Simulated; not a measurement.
# Collinear magnetic orders of hypothetical KMnS2, part 2 of 2

Does hypothetical KMnS2 prefer parallel or opposed moments?

Plane-wave spin-polarised DFT; first run at LDA with U = 4 eV on Mn d; each input names its own settings.

So far, largest site moment (μB): step 4 (run 1 (ferro +)) 3.94.

## 5. Start 2: antiferro q=(0,1/2,0) +−

Level of this step: LDA with U = 4 eV on Mn d; plane-wave spin-polarised DFT, collinear, default PAW files, self-consistent single point.

Wavevectors q are in fractions of the reciprocal vectors of the first cell as typed.

Now an order with opposed moments, at the same cutoff and smearing.

To compare like with like, the orbital state of the lowest run so far is carried over.

The cell is doubled to 8 atoms to hold this order.

Input file input.yaml:

```yaml
crystal:
  lattice:
    - [-1.83016643, 1.83016643, 6.60114713]
    - [3.66033286, -3.66033286, 13.20229426]
    - [1.83016643, 1.83016643, -6.60114713]
  atoms:
    - { symbol: K, position: [0.0, 0.0, 0.0] }
    - { symbol: K, position: [0.0, 0.5, 0.0] }
    - { symbol: Mn, position: [0.25, 0.375, 0.5], spin: 4.5 }
    - { symbol: Mn, position: [0.25, 0.875, 0.5], spin: -4.5 }
    - { symbol: S, position: [0.64126724, 0.32063362, 0.0] }
    - { symbol: S, position: [0.64126724, 0.82063362, 0.0] }
    - { symbol: S, position: [0.35873276, 0.17936638, 0.0] }
    - { symbol: S, position: [0.35873276, 0.67936638, 0.0] }
magnetization:
  spin_polarized: true
kpoints:
  mp_grid: { grid: [10, 5, 10] }
hamiltonian:
  xc: lda
  hubbard:
    occupation_matrices:
      a1_more:
        matrix:
          - [0.99, 0.0, 0.0, 0.0, 0.0]
          - [0.0, 0.9423, 0.0, 0.0, 0.0]
          - [0.0, 0.0, 0.9423, 0.0, 0.0]
          - [0.0, 0.0, 0.0, 0.9684, 0.0]
          - [0.0, 0.0, 0.0, 0.0, 0.9866]
      a1_less:
        matrix:
          - [0.0508, 0.0, 0.0, 0.0, 0.0]
          - [0.0, 0.1322, 0.0, 0.0, 0.0]
          - [0.0, 0.0, 0.1322, 0.0, 0.0]
          - [0.0, 0.0, 0.0, 0.1116, 0.0]
          - [0.0, 0.0, 0.0, 0.0, 0.065]
    sites:
      - { site: 2, l: d, u_eff: 4.0, starting_ns: [{ spin: up, occupation_matrix: a1_more }, { spin: down, occupation_matrix: a1_less }] }
      - { site: 3, l: d, u_eff: 4.0, starting_ns: [{ spin: up, occupation_matrix: a1_less }, { spin: down, occupation_matrix: a1_more }] }
scf:
  occupations: { method: fermi_dirac, width: 0.1 }
  lower_state_search: "off"
checkpoint:
  write: ground.run
  compress: false
  write_wavefunctions: false
  write_every: 100000
output:
  write_density: true
  write_potential: true
  elf: true
  volumetric_format: npy
```

Launch:

```bash
$ dft run input.yaml --threads 2 --pin off --max-ram 5120MiB --backend cpu --events-out ev --progress --plain --runs-dir out
```

Numbers of over 12 decimals in the logs are rounded to 6 here.

The program printed:

```text
[...]
Crystal: 8 atoms, lattice volume = 176.885 Å³
Basis set: ecut = 420 eV, 3455 PW (Γ), FFT grids on a1, −a1+a2, a1+a3
Bands: 49, of which v1, the nominal top of the filled ones, is band 36 counted from 1 (35 counted from 0)
Symmetry: 2 space group operations
[...]
k-points: 141 of 500 (time reversal used)
[...]
Starting moments: Σ|m| = 9 μB on 2 of 8 sites
Starting magnetic order: antiferromagnet; a translation exchanges its spin sublattices: spin-degenerate at every k-point
[...]
SCF iter   1: F=—  HF=-14156.566511 eV  |F-HF|=—  |Δ(HF+E_count)|=         —  Δρ=2.22e-2 (↑2.22e-2 ↓2.22e-2)  dr2=5.66e0  dr2_m=1.45e-1  M=0.000 μB ∫|m|=9.201 μB  β_m=1.00  ethr=3.10e-3  ⟨swp⟩=6.9  Hψ=28221  notcnv=0  defer=396
[...]
SCF iter  15: F=-14155.110107 eV  HF=-14155.110107 eV  |F-HF|=1.09e-8  |Δ(HF+E_count)|=   3.14e-8  Δρ=1.94e-6 (↑1.94e-6 ↓1.94e-6)  dr2=3.90e-8  dr2_m=5.82e-10  M=0.000 μB ∫|m|=9.346 μB  ethr=1.39e-10  ⟨swp⟩=11.6  Hψ=30716  notcnv=0
SCF 1 converged in 15 iterations: F = -14155.110107 eV  dr2 = 3.90e-8
[...]
SCF converged after 15 iterations
Magnetization: 0.0000 μB (36.0000 up, 36.0000 down)
Absolute magnetization: 9.3458 μB (∫|ρ↑−ρ↓|, with the PAW one-centre terms)
[...]
Per-site moments (μB) at R_I (Å): [(0.0027461, 1.315961), (-0.0027461, 1.315961), (3.921496, 0.959471), (-3.921496, 0.959471), (-0.142573, 0.959471), (0.142573, 0.959471), (-0.00984846, 0.959471), (0.00984846, 0.959471)]
Free energy (F): -14155.110107 eV
[...]
Internal energy: -14154.934651 eV  (E = F + TS)
E sigma→0 (E₀):  -14155.022379 eV
Entropy (-TS):   -0.175456 eV (-21.932 meV/atom)
Fermi energy:    5.696391 eV
[...]
--- Specified on-site occupations, and those of the state reported ---
  electrons in the specified blocks: 10.6428 specified, 10.6815 found
  site 2 (l=d) ↓: largest change of an orbital's occupation 0.0124; electrons 0.4918 specified, 0.5101 found; spectral distance 0.0162
  site 3 (l=d) ↑: largest change of an orbital's occupation 0.0124; electrons 0.4918 specified, 0.5101 found; spectral distance 0.0162
[...]
--- Band table (eV; the first three rows and the last of 282) ---
  k-point 0 ↑: bands = [... 32 lower, 5.0975, 5.7257, 5.8462, 5.9572, 6.3345, 8.6244, 9.0668, 9.2079, ... 9 higher]
  k-point 1 ↑: bands = [... 32 lower, 4.8759, 5.5581, 5.6002, 5.8097, 6.0452, 8.6316, 9.0461, 9.1497, ... 9 higher]
  k-point 2 ↑: bands = [... 32 lower, 4.5015, 4.9118, 5.2761, 5.4205, 5.8258, 8.5263, 8.9215, 9.2123, ... 9 higher]
  k-point 140 ↓: bands = [... 32 lower, 5.1323, 5.1551, 5.5923, 5.7377, 6.3978, 8.6709, 8.9768, 9.1883, ... 9 higher]
Occupation matrices written to <dir>
```

Elapsed: 89 s, on 2 threads of Arm Neoverse V2, shared host; peak memory 1.7 GiB.

Site moment by atom:

| atom | site moment (μB) |
| --- | --- |
| K1 | 0.00 |
| K2 | 0.00 |
| Mn3 | 3.92 |
| Mn4 | -3.92 |
| S5 | -0.14 |
| S6 | 0.14 |
| S7 | -0.01 |
| S8 | 0.01 |

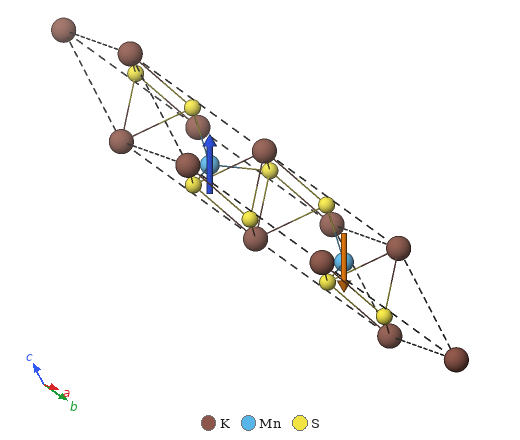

Site moment as arrows, the longest 3.92 μB. Up and down stand for the sign. Arrows give size and sign along the axis of quantisation, drawn up and down the page. The two directions have two colours. Bonds to atoms that aren't drawn are left out. Some periodic images of atoms are drawn too.

The run ends antiferromagnetic, with moments up to 3.92 μB, 23.9 meV an atom above the first run in free energy.

## 6. Order 3, typed as antiferro q=(0,0,1/2) +−

The density is converged from the given moments; the state reached depends on that start.

To compare like with like, the orbital state of the lowest run so far is carried over.

The cell is doubled to 8 atoms to hold this order.

This run holds the same structure in another cell (b 14.181 → 7.090 Å, c 7.090 → 14.181 Å).

input.yaml, the sections that differ from step 5:

```yaml
crystal:
  lattice:
    - [-1.83016643, 1.83016643, 6.60114713]
    - [1.83016643, -1.83016643, 6.60114713]
    - [3.66033286, 3.66033286, -13.20229426]
  atoms:
    - { symbol: K, position: [0.0, 0.0, 0.0] }
    - { symbol: K, position: [0.0, 0.0, 0.5] }
    - { symbol: Mn, position: [0.25, 0.75, 0.25], spin: 4.5 }
    - { symbol: Mn, position: [0.25, 0.75, 0.75], spin: -4.5 }
    - { symbol: S, position: [0.64126724, 0.64126724, 0.0] }
    - { symbol: S, position: [0.64126724, 0.64126724, 0.5] }
    - { symbol: S, position: [0.35873276, 0.35873276, 0.0] }
    - { symbol: S, position: [0.35873276, 0.35873276, 0.5] }
kpoints:
  mp_grid: { grid: [10, 10, 5] }
# magnetization, hamiltonian, scf, checkpoint: as in step 5
# output: removed
```

The program printed:

```text
[...]
Crystal: 8 atoms, lattice volume = 176.885 Å³
Basis set: ecut = 420 eV, 3459 PW (Γ), FFT grids on a1+a2+a3, a2, −a1+a2
Bands: 49, of which v1, the nominal top of the filled ones, is band 36 counted from 1 (35 counted from 0)
Symmetry: 4 space group operations
[...]
k-points: 93 of 500 (time reversal used)
[...]
Free energy (F): -14154.905298 eV
[...]
Internal energy: -14154.679444 eV  (E = F + TS)
E sigma→0 (E₀):  -14154.792371 eV
Entropy (-TS):   -0.225854 eV (-28.232 meV/atom)
Fermi energy:    5.556258 eV
[...]
--- Specified on-site occupations, and those of the state reported ---
  electrons in the specified blocks: 10.6428 specified, 10.7220 found
[...]
Occupation matrices written to <dir>
[key lines of the parts left out:]
SCF converged after 13 iterations
Magnetization: 0.0000 μB (36.0000 up, 36.0000 down)
```

Wall time 50 s (2 threads); peak memory 1.3 GiB.

Site moment by atom:

| atom | site moment (μB) |
| --- | --- |
| K1 | 0.00 |
| K2 | 0.00 |
| Mn3 | 3.92 |
| Mn4 | -3.92 |
| S5 | 0.00 |
| S6 | 0.00 |
| S7 | 0.00 |
| S8 | 0.00 |

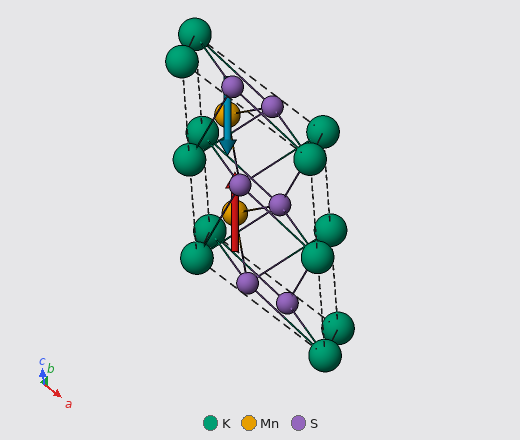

Site moment as arrows, the longest 3.92 μB. Up and down stand for the sign. Arrows give size and sign along the axis of quantisation, drawn up and down the page. The two directions have two colours. Bonds to atoms that aren't drawn are left out. Some periodic images of atoms are drawn too.

The run ends antiferromagnetic, with moments up to 3.92 μB, 49.5 meV an atom above the first run in free energy.

## 7. Energies of the orders

Lowest of the starts tried; no proof of the ground state. Ranking, by row:

| typed order | final state | order kept | energy over the lowest (meV an atom) | energy (meV a magnetic atom) | largest moment (μB) | net moment (μB a cell) | atoms |
| --- | --- | --- | --- | --- | --- | --- | --- |
| ferro + | ferromagnetic | yes | 0 | 0 | 3.943 | 4.005 | 4 |
| antiferro q=(0,1/2,0) +- | antiferromagnetic | yes | 23.92 | 95.69 | 3.921 | 0 | 8 |
| antiferro q=(0,0,1/2) +- | antiferromagnetic | yes | 49.52 | 198.1 | 3.92 | 0 | 8 |

## 8. Check by the couplings

Couplings from a run on the lowest state (constrained moments), for some of the shells:

| pair | distance (Å) | mean J (meV) | range within the shell (meV) |
| --- | --- | --- | --- |
| Mn–Mn | 3.66 | 14.3 | 0 |
| Mn–Mn | 5.18 | 0.373 | 0 |
| Mn–Mn | 7.09 | 1.76 | 0 |
| Mn–Mn | 7.32 | 1.60 | 0 |
| Mn–Mn | 8.18 | -0.0944 | 0 |
| Mn–Mn | 8.78 | 0.0414 | 0 |
| Mn–Mn | 10.19 | 0.0625 | 0 |
| Mn–Mn | 10.35 | -0.00309 | 0 |

With E = −Σ J e·e over ordered pairs, summed pair by pair out to 11.43 Å, the orders cost (meV a magnetic atom):

| typed order | self-consistent | from the couplings |
| --- | --- | --- |
| ferro + | 0.0 | 0.0 |
| antiferro q=(0,1/2,0) +- | 95.7 | 74.3 |
| antiferro q=(0,0,1/2) +- | 198.1 | 127.4 |

## 9. Summary of results

* lowest state found: ferromagnetic (typed ferro +)
* largest site moment in that state: 3.94 μB
* net moment a cell in that state: 4 μB
* next state: antiferromagnetic, 95.7 meV a magnetic atom higher

**Reading.** Of the runs that finished, the ferromagnetic state from the start «ferro +» lies lowest, with moments up to 3.94 μB, 96 meV a magnetic atom below the next, an antiferromagnetic state. The moments on Mn change by no more than 1 % between the orders, so they keep their size. The couplings rank the orders as the self-consistent runs do; the largest miss is 70.7 meV, on an order at 198 meV. These are free energies at a smearing of 0.1 eV. Over both relaxations the volume changed by -10.2 %. The shortest Mn–Mn distance went from 3.83 to 3.66 Å.

To bear in mind: Only free energies at a smearing of 0.1 eV are compared; with states at the Fermi level the differences shift at zero width. Only the starts of this study were tried, which is no proof of the ground state: further patterns and wavevectors are not in the ranking. This state has no gap, for one spin at least. Whether the real crystal is a metal was not checked: correlation or a distortion that this level or cell lacks can open a gap in such compounds, and a U can create order in a metal. The compound is invented; its stability against other structures was not tested.

[Logs and program files are shortened in this print: banners, set-up blocks, solver, clock and traceback lines can be left out without a mark of their own.]

[Logs are printed without paths, hosts, clocks, repeated set-up lines and the standing remarks that a program may print on its own settings, such as how far it seeks lower states.]

[Hosts, paths, dates, database ids (printed as entryN), source tags and the programs' standing remarks are cut or masked in the printed files.]

[Where a cell is said to come from a database of computed structures, the database is the Materials Project.]
